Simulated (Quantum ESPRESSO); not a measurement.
# BaF2 (Frankdicksonite): phonons by level of theory, part 2 of 7

Aim: how far do the phonons of BaF2 (Frankdicksonite) hang on the functional and the potentials?

Quantum ESPRESSO 7.5; DFT LDA, scalar-relativistic, plane waves, PseudoDojo norm-conserving pseudopotentials.

So far. Step 2 (A first look): A gap of 6.5 eV opens on this mesh, so the crystal is taken as an insulator; the start stands at -4.2 GPa. Step 4 (Ground state): The cell stands at -0.008 GPa, close enough for phonons.

## (5) Zone-centre response

At q = 0 one unit cell holds all displacements; symmetry groups them into irreducible representations that are solved one by one. The response to a field gives ε∞ and the Born charges, which polar modes need.

ph.in reads:

```
phonons
 &inputph
    prefix='x',
    outdir='./tmp',
    fildyn='g.dyn',
    tr2_ph=1.0d-18,
    epsil=.true.,
 /
0.000000000000 0.000000000000 0.000000000000
```

Launch:

```console
$ OMP_NUM_THREADS=1 mpirun -n 4 ph.x -nk 4 -in ph.in > ph.out
```

What it wrote:

```text
[banners, grids, parts of the stress and lines that vanish by symmetry left out]
[banner, memory and clock lines left out]
Program PHONON v.7.5

     ./tmp/x.save/

     IMPORTANT: XC functional enforced from input :
     Exchange-correlation= PW
                           (   1   4   0   0   0   0   0)
     Any further DFT definition will be discarded
     Please, verify this is what you really want

     G-vector sticks info

     Reading collected, re-writing distributed wavefunctions in ./tmp/

     Number and degeneracy of irreps per q-point
       N         xq(1)         xq(2)         xq(3)   N irreps
       1   0.000000000   0.000000000   0.000000000       3
        3   3   3

     Calculation of q =    0.0000000   0.0000000   0.0000000

     phonons

     bravais-lattice index     =            0
     lattice parameter (alat)  =       8.0975  a.u.
     unit-cell volume          =     375.4401 (a.u.)^3
     number of atoms/cell      =            3
     number of atomic types    =            2
     kinetic-energy cut-off    =      84.0000  Ry
     charge density cut-off    =     336.0000  Ry
     convergence threshold     =      1.0E-18
     beta                      =       0.7000
     number of iterations used =            4
     Exchange-correlation= PW
                           (   1   4   0   0   0   0   0)

     celldm(1)=    8.09752  celldm(2)=    0.00000  celldm(3)=    0.00000
     celldm(4)=    0.00000  celldm(5)=    0.00000  celldm(6)=    0.00000

     crystal axes: (cart. coord. in units of alat)
               a(1) = ( -0.7071  0.0000  0.7071 )
               a(2) = (  0.0000  0.7071  0.7071 )
               a(3) = ( -0.7071  0.7071  0.0000 )

     reciprocal axes: (cart. coord. in units 2 pi/alat)
               b(1) = ( -0.7071 -0.7071  0.7071 )
               b(2) = (  0.7071  0.7071  0.7071 )
               b(3) = ( -0.7071  0.7071 -0.7071 )

     Atoms inside the unit cell:

     Cartesian axes

     site n.  atom      mass           positions (alat units)
        1  Ba    137.3270   tau(    1) = (    0.00000    0.00000    0.00000  )
        2  F      18.9984   tau(    2) = (   -1.06066    1.06066    1.06066  )
        3  F      18.9984   tau(    3) = (   -0.35355    0.35355    0.35355  )

     Computing dynamical matrix for
                    q = (   0.0000000   0.0000000   0.0000000 )

     49 Sym.Ops. (with q -> -q+G )

     G cutoff =  558.0631  (  39189 G-vectors)     FFT grid: ( 48, 48, 48)
     number of k points=    29
                       cart. coord. in units 2pi/alat
        k(    1) = (   0.0000000   0.0000000   0.0000000), wk =   0.0039062
        k(    2) = (  -0.0883883   0.0883883  -0.0883883), wk =   0.0312500
        k(    3) = (  -0.1767767   0.1767767  -0.1767767), wk =   0.0312500
        [... further k-points left out ...]

     PseudoPot. # 1 for Ba read from file:
     ./pseudo/Ba.upf
     Pseudo is Norm-conserving + core correction, Zval = 10.0
     Using radial grid of 1912 points,  6 beta functions with:
                l(1) =   0
                l(2) =   0
                l(3) =   1
                l(4) =   1
                l(5) =   2
                l(6) =   2

     PseudoPot. # 2 for F  read from file:
     ./pseudo/F.upf
     Pseudo is Norm-conserving + core correction, Zval =  7.0
     Using radial grid of  824 points,  5 beta functions with:
                l(1) =   0
                l(2) =   0
                l(3) =   1
                l(4) =   1
                l(5) =   2

     Mode symmetry, O_h (m-3m)  point group:

     Electric field:
     Dielectric constant
     Born effective charges as d Force / d E

     Atomic displacements:
     There are    3 irreducible representations

     Representation     1      3 modes -  To be done

     Representation     2      3 modes -  To be done

     Representation     3      3 modes -  To be done

     Alpha used in Ewald sum =   2.8000

     Electric Fields Calculation

      iter #   1   av.it.:   6.8
      thresh= 1.000E-02 alpha_mix =  0.700 |ddv_scf|^2 =  5.648E-08

      iter #   2   av.it.:  13.0
      thresh= 2.376E-05 alpha_mix =  0.700 |ddv_scf|^2 =  5.433E-09

      iter #   3   av.it.:  12.7
      thresh= 7.371E-06 alpha_mix =  0.700 |ddv_scf|^2 =  2.756E-11

      iter #   4   av.it.:  13.1
      thresh= 5.250E-07 alpha_mix =  0.700 |ddv_scf|^2 =  8.683E-13

      iter #   5   av.it.:  12.5
      thresh= 9.318E-08 alpha_mix =  0.700 |ddv_scf|^2 =  1.586E-14

      iter #   6   av.it.:  13.1
      thresh= 1.259E-08 alpha_mix =  0.700 |ddv_scf|^2 =  3.978E-17

      iter #   7   av.it.:  13.1
      thresh= 6.307E-10 alpha_mix =  0.700 |ddv_scf|^2 =  1.913E-18

      iter #   8   av.it.:  13.4
      thresh= 1.383E-10 alpha_mix =  0.700 |ddv_scf|^2 =  8.135E-21

     End of electric fields calculation

          Dielectric constant in cartesian axis

          (       2.449217453       0.000000000       0.000000000 )
          (       0.000000000       2.449217453      -0.000000000 )
          (       0.000000000      -0.000000000       2.449217453 )

          Effective charges (d Force / dE) in cartesian axis without acoustic sum rule applied (asr)

           atom    1  Ba    Mean Z*:        2.61733
      Ex  (        2.61733       -0.00000       -0.00000 )
      Ey  (       -0.00000        2.61733        0.00000 )
      Ez  (       -0.00000        0.00000        2.61733 )
           atom    2  F     Mean Z*:       -1.30871
      Ex  (       -1.30871        0.00000        0.00000 )
      Ey  (        0.00000       -1.30871       -0.00000 )
      Ez  (        0.00000       -0.00000       -1.30871 )
           atom    3  F     Mean Z*:       -1.30871
      Ex  (       -1.30871        0.00000        0.00000 )
      Ey  (        0.00000       -1.30871       -0.00000 )
      Ez  (        0.00000       -0.00000       -1.30871 )

          Effective charges Sum: Mean:       -0.00010
             -0.00010       -0.00000       -0.00000
             -0.00000       -0.00010       -0.00000
              0.00000        0.00000       -0.00010

          Effective charges (d Force / dE) in cartesian axis with asr applied:
           atom    1  Ba    Mean Z*:        2.61736
      E*x (        2.61736       -0.00000       -0.00000 )
      E*y (       -0.00000        2.61736        0.00000 )
      E*z (       -0.00000        0.00000        2.61736 )
           atom    2  F     Mean Z*:       -1.30868
      E*x (       -1.30868        0.00000        0.00000 )
      E*y (        0.00000       -1.30868       -0.00000 )
      E*z (        0.00000       -0.00000       -1.30868 )
           atom    3  F     Mean Z*:       -1.30868
      E*x (       -1.30868        0.00000        0.00000 )
      E*y (        0.00000       -1.30868       -0.00000 )
      E*z (        0.00000       -0.00000       -1.30868 )

     Representation #   1 modes #   1   2   3

     Self-consistent Calculation

      iter #   1   av.it.:   7.5
      thresh= 1.000E-02 alpha_mix =  0.700 |ddv_scf|^2 =  5.939E-07

      iter #   2   av.it.:  13.3
      thresh= 7.706E-05 alpha_mix =  0.700 |ddv_scf|^2 =  8.285E-09

      iter #   3   av.it.:  13.1
      thresh= 9.102E-06 alpha_mix =  0.700 |ddv_scf|^2 =  2.193E-11

      iter #   4   av.it.:  13.1
      thresh= 4.683E-07 alpha_mix =  0.700 |ddv_scf|^2 =  4.829E-13

      iter #   5   av.it.:  13.3
      thresh= 6.949E-08 alpha_mix =  0.700 |ddv_scf|^2 =  4.137E-15

      iter #   6   av.it.:  13.6
      thresh= 6.432E-09 alpha_mix =  0.700 |ddv_scf|^2 =  1.124E-17

[...]
End of self-consistent calculation

     Convergence has been achieved

     Representation #   2 modes #   4   5   6

     Self-consistent Calculation

[...]
End of self-consistent calculation

     Convergence has been achieved

     Representation #   3 modes #   7   8   9

     Self-consistent Calculation

      iter #   1   av.it.:   6.6
      thresh= 1.000E-02 alpha_mix =  0.700 |ddv_scf|^2 =  1.495E-07

      iter #   2   av.it.:  13.1
      thresh= 3.866E-05 alpha_mix =  0.700 |ddv_scf|^2 =  1.261E-08

      iter #   3   av.it.:  12.9
      thresh= 1.123E-05 alpha_mix =  0.700 |ddv_scf|^2 =  1.296E-10

      iter #   4   av.it.:  12.9
      thresh= 1.139E-06 alpha_mix =  0.700 |ddv_scf|^2 =  2.168E-13

      iter #   5   av.it.:  13.1
      thresh= 4.656E-08 alpha_mix =  0.700 |ddv_scf|^2 =  7.666E-16

      iter #   6   av.it.:  13.3
      thresh= 2.769E-09 alpha_mix =  0.700 |ddv_scf|^2 =  1.068E-17

      iter #   7   av.it.:  13.7
      thresh= 3.268E-10 alpha_mix =  0.700 |ddv_scf|^2 =  2.507E-19

     End of self-consistent calculation

     Convergence has been achieved

     Number of q in the star =    1
     List of q in the star:
          1   0.000000000   0.000000000   0.000000000

          Dielectric constant in cartesian axis

          (       2.449217453       0.000000000       0.000000000 )
          (       0.000000000       2.449217453      -0.000000000 )
          (       0.000000000      -0.000000000       2.449217453 )

          Effective charges (d Force / dE) in cartesian axis without acoustic sum rule applied (asr)

           atom    1  Ba    Mean Z*:        2.61733
      Ex  (        2.61733       -0.00000       -0.00000 )
      Ey  (       -0.00000        2.61733        0.00000 )
      Ez  (       -0.00000        0.00000        2.61733 )
           atom    2  F     Mean Z*:       -1.30871
      Ex  (       -1.30871        0.00000        0.00000 )
      Ey  (        0.00000       -1.30871       -0.00000 )
      Ez  (        0.00000       -0.00000       -1.30871 )
           atom    3  F     Mean Z*:       -1.30871
      Ex  (       -1.30871        0.00000        0.00000 )
      Ey  (        0.00000       -1.30871       -0.00000 )
      Ez  (        0.00000       -0.00000       -1.30871 )

          Effective charges Sum: Mean:       -0.00010
             -0.00010       -0.00000       -0.00000
             -0.00000       -0.00010       -0.00000
              0.00000        0.00000       -0.00010

          Effective charges (d Force / dE) in cartesian axis with asr applied:
           atom    1  Ba    Mean Z*:        2.61736
      E*x (        2.61736       -0.00000       -0.00000 )
      E*y (       -0.00000        2.61736        0.00000 )
      E*z (       -0.00000        0.00000        2.61736 )
           atom    2  F     Mean Z*:       -1.30868
      E*x (       -1.30868        0.00000        0.00000 )
      E*y (        0.00000       -1.30868       -0.00000 )
      E*z (        0.00000       -0.00000       -1.30868 )
           atom    3  F     Mean Z*:       -1.30868
      E*x (       -1.30868        0.00000        0.00000 )
      E*y (        0.00000       -1.30868       -0.00000 )
      E*z (        0.00000       -0.00000       -1.30868 )

     Diagonalizing the dynamical matrix

     q = (    0.000000000   0.000000000   0.000000000 )

 **************************************************************************
     freq (    1) =      -0.032351 [THz] =      -1.079128 [cm-1]
     freq (    2) =      -0.032351 [THz] =      -1.079128 [cm-1]
     freq (    3) =      -0.032351 [THz] =      -1.079128 [cm-1]
     freq (    4) =       6.061251 [THz] =     202.181564 [cm-1]
     freq (    5) =       6.061251 [THz] =     202.181564 [cm-1]
     freq (    6) =       6.061251 [THz] =     202.181564 [cm-1]
     freq (    7) =       7.756660 [THz] =     258.734313 [cm-1]
     freq (    8) =       7.756660 [THz] =     258.734313 [cm-1]
     freq (    9) =       7.756660 [THz] =     258.734313 [cm-1]
 **************************************************************************

     Mode symmetry, O_h (m-3m)  point group:

     freq (   1-   3) =         -1.1  [cm-1]   --> T_1u G_15  G_4- I
     freq (   4-   6) =        202.2  [cm-1]   --> T_1u G_15  G_4- I
     freq (   7-   9) =        258.7  [cm-1]   --> T_2g G_25' G_5+ R
```

Elapsed: 5 min, on 4 MPI ranks of Arm Neoverse V1, shared host; 20 min of CPU time.

Read from the output:

```
miss of the charge sum rule                                       : 9.00e-5 e
largest acoustic frequency at the zone centre before the sum rule : -1.08 cm⁻¹
highest optical zone-centre mode (no LO-TO term)                  : 258.7 cm⁻¹
lowest optical zone-centre mode                                   : 202.2 cm⁻¹
mean high-frequency dielectric constant                           : 2.449
largest Born charge in size (third of the trace)                  : 2.617 e
```

Born charge (rows field, columns displacement), before the sum rule (e), principal values of the symmetric part by kind of site:

```csv
atom,atoms with these values,low,middle,high,mean
Ba1,1,2.62,2.62,2.62,2.62
F2,2,-1.31,-1.31,-1.31,-1.31
```

In full for F2:

```
-1.31  0.00  0.00
 0.00 -1.31  0.00
 0.00  0.00 -1.31
```

High-frequency dielectric tensor:

```
2.45 0.00 0.00
0.00 2.45 0.00
0.00 0.00 2.45
```

The acoustic modes at Γ come out as far as 1.1 cm⁻¹ from zero, where they should vanish, a small numerical error; the Born charges miss their sum rule by 9.0e-5 e, which is good.

## (6) Modes with the sum rule

A rigid shift of the crystal must cost nothing, but grids and finite bases break this; the acoustic sum rule is imposed before the matrix is diagonalised again. With Born charges the intensities follow, and the static dielectric tensor.

dynmat.in reads:

```
 &input
    fildyn='g.dyn',
    asr='simple',
    fileig='dynmat.eig',
    lperm=.true.,
 /
```

Launch:

```console
$ dynmat.x -in dynmat.in > dynmat.out
```

What it wrote:

```text
[banner, memory and clock lines left out]
Program DYNMAT v.7.5

     Reading Dynamical Matrix from file g.dyn
     ...Force constants read
     ...epsilon and Z* read
     A direction for q was not specified:TO-LO splitting will be absent

     Polarizability (A^3 units)
     multiply by 0.674276 for Clausius-Mossotti correction
         6.416050    0.000000    0.000000
         0.000000    6.416050   -0.000000
         0.000000   -0.000000    6.416050

     IR activities are in (D/A)^2/amu units

# mode   [cm-1]    [THz]      IR
    1      0.00    0.0000    0.0000
    2      0.00    0.0000    0.0000
    3      0.00    0.0000    0.0000
    4    202.19    6.0616    5.3105
    5    202.19    6.0616    5.3105
    6    202.19    6.0616    5.3105
    7    258.75    7.7570    0.0000
    8    258.75    7.7570    0.0000
    9    258.75    7.7570    0.0000

Electronic dielectric permittivity tensor (relative, adimensional)
         2.449217    0.000000    0.000000
         0.000000    2.449217   -0.000000
         0.000000   -0.000000    2.449217

 ... with zone-center polar mode contributions
         7.429016   -0.000000    0.000000
        -0.000000    7.429016    0.000000
         0.000000    0.000000    7.429016

[end of the log left out, with the tail of the file of modes that dynmat.x writes under the same name]
```

It took 0.47 s on 1 thread.

Read from the output:

| Quantity | Value |
| --- | --- |
| highest optical zone-centre mode (no LO-TO term) | 258.8 cm⁻¹ |
| mean static dielectric constant | 7.429 |

Unit eigenvectors of the mass-weighted matrix after the sum rule; no LO-TO term. Modes at Γ, with each element's share of the kinetic energy:

```csv
mode,frequency (cm⁻¹),symmetry,Ba %,F %
1,0.0,acoustic,78,22
2,0.0,acoustic,78,22
3,0.0,acoustic,78,22
4,202.2,T1u,22,78
5,202.2,T1u,22,78
6,202.2,T1u,22,78
7,258.8,T2g,0,100
8,258.8,T2g,0,100
9,258.8,T2g,0,100
```

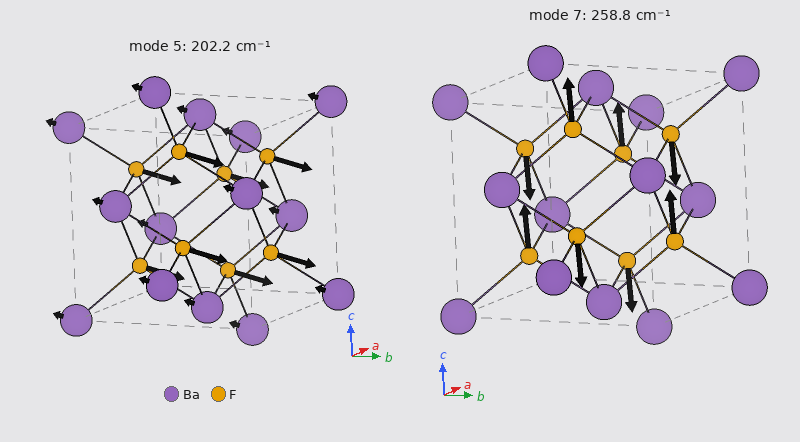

Displacement patterns of modes 5 and 7 at Γ; arrows are exaggerated. Some periodic images of atoms are drawn too.

Degenerate modes summed, no LO-TO term. Infrared lines, with heights relative to the strongest:

```csv
position (cm⁻¹),lines merged,label,"IR intensity, relative"
202,3,T1u,100
259,3,T2g,0.0
```

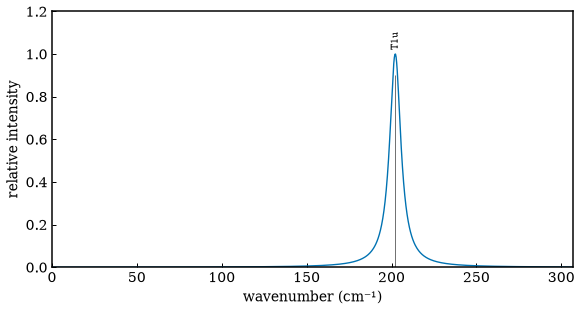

The infrared spectrum, broadened with Lorentzians of width 8 cm⁻¹; bars mark the lines.

Static dielectric tensor (ions relaxed, fixed cell):

```
7.43 0.00 0.00
0.00 7.43 0.00
0.00 0.00 7.43
```

The rule moves no optical mode by more than 0.1 cm⁻¹.

## (7) The LO-TO splitting (1 0 0)

A longitudinal polar mode sets up a macroscopic field that stiffens it; the term hangs on the direction from which q goes to zero.

dynmat.in reads:

```
 &input
    fildyn='g.dyn',
    asr='simple',
    fileig='dynmat.eig',
    q(1)=1.0,
    q(2)=0.0,
    q(3)=0.0,
 /
```

Launch:

```console
$ dynmat.x -in dynmat.in > dynmat.out
```

What it wrote:

```text
[banner, memory and clock lines left out]
Program DYNMAT v.7.5

     Reading Dynamical Matrix from file g.dyn
     ...Force constants read
     ...epsilon and Z* read

     Polarizability (A^3 units)
     multiply by 0.674276 for Clausius-Mossotti correction
         6.416050    0.000000    0.000000
         0.000000    6.416050   -0.000000
         0.000000   -0.000000    6.416050

     IR activities are in (D/A)^2/amu units

# mode   [cm-1]    [THz]      IR
    1     -0.00   -0.0000    0.0000
    2      0.00    0.0000    0.0000
    3      0.00    0.0000    0.0000
    4    202.19    6.0616    5.3105
    5    202.19    6.0616    5.3105
    6    258.75    7.7570    0.0000
    7    258.75    7.7570    0.0000
    8    258.75    7.7570    0.0000
    9    352.14   10.5570    5.3105

[end of the log left out, with the tail of the file of modes that dynmat.x writes under the same name]
```

The job ended after 0.47 s (1 thread).

Numbers from this step:

```
highest mode moved by the LO-TO term : 352.1 cm⁻¹
```

Zone-centre frequencies as printed; negative means imaginary. Modes:

```csv
mode,frequency (cm⁻¹)
1,0
2,0
3,0
4,202.2
5,202.2
6,258.8
7,258.8
8,258.8
9,352.1
```

The field moves one mode, from 202 to 352 cm⁻¹; the others stay.

[end of part 2 of 7]

[Host names and launcher messages were left out of these logs when they were recorded.]

[Logs are printed without paths, hosts, clocks, repeated set-up lines and the standing remarks that a program may print on its own settings, such as how far it seeks lower states.]

[Hosts, paths, dates, database ids (printed as entryN), source tags and the programs' standing remarks are cut or masked in the printed files.]
